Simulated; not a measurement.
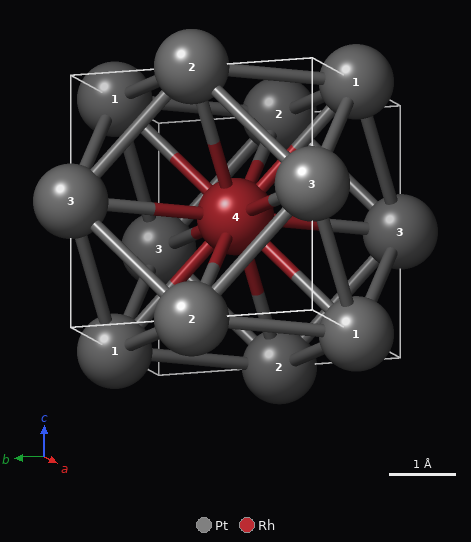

Fig. 1: The structure (ball-and-stick view of the cell of the calculation, seen at an oblique angle; atoms are numbered from 1 in the order of the input). An atom can appear more than once, as a periodic image. Near neighbours in the periodic cell (some may lie outside the picture): Pt has 8 Pt at 2.76 Å and 4 Rh at 2.76 Å; Rh has 12 Pt at 2.76 Å.

# Pt3Rh: single-point calculation

The run: single-point calculation of Pt3Rh (Pm-3m, 4 atoms in the cell). Method and program: DFT, r2SCAN, plane waves, PAW, no spin polarisation.

The structure derives from a Materials Project entry. Figures and captions count atoms from 1; the log counts them from 0 in places.

**Input file**
```yaml
crystal:
  lattice:
    - [3.9098698073, 0.0, 0.0]
    - [0.0, 3.9098698073, 0.0]
    - [0.0, 0.0, 3.9098698073]
  atoms:
    - { symbol: Pt, position: [0.5, 0.0, 0.0] }
    - { symbol: Pt, position: [0.0, 0.5, 0.0] }
    - { symbol: Pt, position: [0.0, 0.0, 0.5] }
    - { symbol: Rh, position: [0.5, 0.5, 0.5] }
basis:
  ecutwfc: 500
  ecutrho_ratio: 4
  precision: f64
kpoints:
  mp_grid: { grid: [15, 15, 15] }
hamiltonian:
  xc: r2scan
scf:
  occupations: { method: gaussian, width: 0.05 }
  eigensolver: { kind: davidson }
output:
  forces: true
  stress: true
```

Launched with:
```bash
dft run input.yaml --threads 4 --pin off --max-ram 9216MiB --backend cpu --events-out ev --progress --plain --runs-dir out
```

**What the program printed**
```
Engine: dft, aarch64-unknown-linux-gnu
Pseudopotentials: kind: paw
Pseudopotential: Pt, paw, valence charge 18, recommended cutoff 500 eV (meta_gga), Pt.paw
Pseudopotential: Rh, paw, valence charge 17, recommended cutoff 500 eV (meta_gga), Rh.paw
Functional definition: r2SCAN
  parameter k0 = 0.174
  parameter k1 = 0.065
  parameter a1 = 4.9479
  exchange = r2scan_x(k0 = k0, k1 = k1, a1 = a1)
  correlation = r2scan_c
Crystal: 4 atoms, lattice volume = 59.771 Å³
Basis set: ecut = 500 eV, 1503 PW (Γ), exchange–correlation on 120×120×120 points (64 copies of the dense FFT grid, shifted against one another)
Bands: 43, of which v1, the nominal top of the filled ones, is band 36 counted from 1 (35 counted from 0)
Symmetry: 48 space group operations
Space group: Pm-3m (ITA 221), of the structure as read, at distance tolerance 3.9e-5 Å
k-points: 120 of 3375
Non-local potential: Pt, projectors of the file, l = 0: 3, l = 1: 2, l = 2: 2, l = 3: 1
Non-local potential: Rh, projectors of the file, l = 0: 3, l = 1: 2, l = 2: 2, l = 3: 1
PAW form: soft (Blöchl's): semilocal exchange-correlation on the pseudo side does not see the compensation charge
PAW frozen core: Pt, regenerated for the run's functional (the file was generated under x = pbe(κ = 0.804, μ = 0.2195149727645171), c = pbe(β = 0.06672455060314922))
PAW frozen core: Rh, regenerated for the run's functional (the file was generated under x = pbe(κ = 0.804, μ = 0.2195149727645171), c = pbe(β = 0.06672455060314922))
PAW one-centre angular grid: Pt, 590 points (default); XC on 160 Gauss nodes
PAW one-centre angular grid: Rh, 590 points (default); XC on 160 Gauss nodes
Initial density: superposition of atomic densities (neutral atoms: chi_scale 0, normalization atom), corrected by the library's trained network
Initial wavefunctions: pseudopotential atomic-orbital guess
Functional: x = r2scan, c = r2scan; τ floored in thin density (d = 2e-4 eV/Å³)
SCF iter   1: F=—  HF=-44025.667475 eV  |F-HF|=—  |Δ(HF+E_count)|=         —  Δρ=1.86e-2  dr2=2.42e-1  dr2_τ=5.59e-2  ethr=1.77e-3  ⟨swp⟩=6.6  Hψ=20458  notcnv=0
preconditioner: auto → Kerker (q_TF=auto, 2.808 Å⁻¹)  [metal: Δε(μ)=0.003 eV  Ē_g=8.715 eV  σ=0.050 eV  W_gap=0.03  n_scr=26 (ndim 8)  ℏωp=30.0 eV  f_vac=0.000  D(μ)=6.69/eV (n_scr^D=80)]
SCF iter   2: F=—  HF=-44025.689861 eV  |F-HF|=—  |Δ(HF+E_count)|=   2.24e-2  Δρ=1.20e-2  dr2=1.15e-1  dr2_τ=2.20e-2  ethr=3.40e-4  ⟨swp⟩=3.1  Hψ=10920  notcnv=0  defer=3
iter 3 solved again at ethr=1.28e-5 eV; its pass at ethr=1.62e-4 eV (dr2=9.07e-3 eV) is discarded
SCF iter   3: F=—  HF=-44025.683517 eV  |F-HF|=—  |Δ(HF+E_count)|=   6.34e-3  Δρ=5.45e-3  dr2=8.91e-3  dr2_τ=1.07e-3  ethr=1.28e-5  ⟨swp⟩=2.2  Hψ=19764  notcnv=0
SCF iter   4: F=—  HF=-44025.684965 eV  |F-HF|=—  |Δ(HF+E_count)|=   1.45e-3  Δρ=1.23e-3  dr2=6.73e-4  dr2_τ=6.06e-5  ethr=1.25e-5  ⟨swp⟩=3.0  Hψ=11361  notcnv=0  defer=4
SCF iter   5: F=—  HF=-44025.685254 eV  |F-HF|=—  |Δ(HF+E_count)|=   2.89e-4  Δρ=3.30e-4  dr2=5.37e-5  dr2_τ=5.24e-6  ethr=9.48e-7  ⟨swp⟩=3.0  Hψ=10293  notcnv=0
SCF iter   6: F=—  HF=-44025.685318 eV  |F-HF|=—  |Δ(HF+E_count)|=   6.46e-5  Δρ=9.78e-5  dr2=4.67e-6  dr2_τ=7.21e-7  ethr=7.56e-8  ⟨swp⟩=3.0  Hψ=11594  notcnv=0
SCF iter   7: F=—  HF=-44025.685322 eV  |F-HF|=—  |Δ(HF+E_count)|=   3.99e-6  Δρ=3.29e-5  dr2=5.77e-7  dr2_τ=1.20e-7  ethr=6.58e-9  ⟨swp⟩=3.0  Hψ=11834  notcnv=0
SCF iter   8: F=—  HF=-44025.685322 eV  |F-HF|=—  |Δ(HF+E_count)|=   2.10e-8  Δρ=1.06e-5  dr2=1.07e-7  dr2_τ=6.95e-9  ethr=8.13e-10  ⟨swp⟩=3.0  Hψ=11234  notcnv=0
SCF iter   9: F=-44025.685322 eV  HF=-44025.685322 eV  |F-HF|=8.95e-10  |Δ(HF+E_count)|=   1.39e-8  Δρ=1.74e-6  dr2=1.46e-9  dr2_τ=1.46e-10  ethr=1.50e-10  ⟨swp⟩=3.0  Hψ=9823  notcnv=0
SCF 1 converged in 9 iterations: F = -44025.685322 eV  dr2 = 1.46e-9
  Residual-converged pass: ⟨swp⟩=2.9  Hψ=9614  notcnv=0  max |occ|·‖R‖ = 6.7e-6 eV (tolerance 6.7e-6 eV)  dr2=1.37e-9  dr2_τ=1.68e-10  dr2_onsite=8.85e-11  max |Δocc| = 2.6e-9
  greatest PAW one-centre occupation: 1.000 electrons in one spin orbital (limit 2), on the Pt atom at site 0 (counted from 0), in its partial waves of l = 0
SCF converged after 9 iterations
Free energy (F): -44025.685322 eV
Harris-Foulkes:  -44025.685322 eV  (|F-HF|=8.95e-10)
Internal energy: -44025.676181 eV  (E = F + TS)
E sigma→0 (E₀):  -44025.680752 eV
Entropy (-TS):   -0.009141 eV (-2.285 meV/atom)
Fermi energy:    22.560661 eV
--- Per-component energies (eV) ---
  E_band       = -568.042481
  E_kinetic    = 2486.640636
  E_local      = -6029.552604  (includes V_loc(G=0)·N_el)
  E_nonlocal   = 961.511271
  E_hartree    = 2211.517252
  E_xc         = -967.459223
  E_vxc        = -1327.069357  (∫ρ·V_xc dr)
  E_paw        = -32044.134976  (= ΣΔE_a)
  E_vpaw       = -1168.524127  (= ΣTr[D̂ρ^β])
  E_aug_tail   = 0.001050  (compensation charges beyond the density's cutoff)
  E_vtau       = 85.915205  (kinetic-family band-sum trace: ∫τ·v_τ [+ j·A + Jᵃ·Aᵃ] dr)
  E_ewald      = -10643.135144
  E_core_change = -1.064443  (= ΣΔE_core)
  E_smearing   = -0.009141  (= −TS)
  E_closure    = 0.000000  (closes the sum)
  Σ components = -44025.685322   (vs F -44025.685322, Δ=0.00e0)
--- Forces (eV/Å), atoms counted from 1 ---
  atom   1  Pt    -0.00000000    -0.00000000     0.00000000
  atom   2  Pt     0.00000000     0.00000000     0.00000000
  atom   3  Pt     0.00000000    -0.00000000     0.00000000
  atom   4  Rh     0.00000000    -0.00000000     0.00000000
  max |Σ_I F_I| component: 1.16e-28 eV/Å
--- Stress (GPa, compression-positive) ---
       -0.934603      -0.000000       0.000000
       -0.000000      -0.934603       0.000000
       -0.000000       0.000000      -0.934603
  P = ⅓ Tr σ = -0.9346 GPa (-9.346 kbar)
```

**Results in brief**

- outcome: converged
- space group (tolerance 0.01 Å): Pm-3m (221)
- electrons treated: 71
- free energy: −44025.6853 eV
- Fermi energy: 22.561 eV
- pressure: −0.93 GPa
- largest force (length of the vector): under 0.001 eV/Å
- hardware: 4 threads of Arm Neoverse V1, 24 GiB of memory available, shared host
- wall time: 15 s (CPU time 58 s)
- peak memory: 0.64 GiB

Settings chosen away from the usual ones: kpoints.mp_grid.grid = [15, 15, 15], scf.eigensolver.kind = "davidson", basis.precision = "f64". Spin–orbit coupling is left out, which matters for Pt.
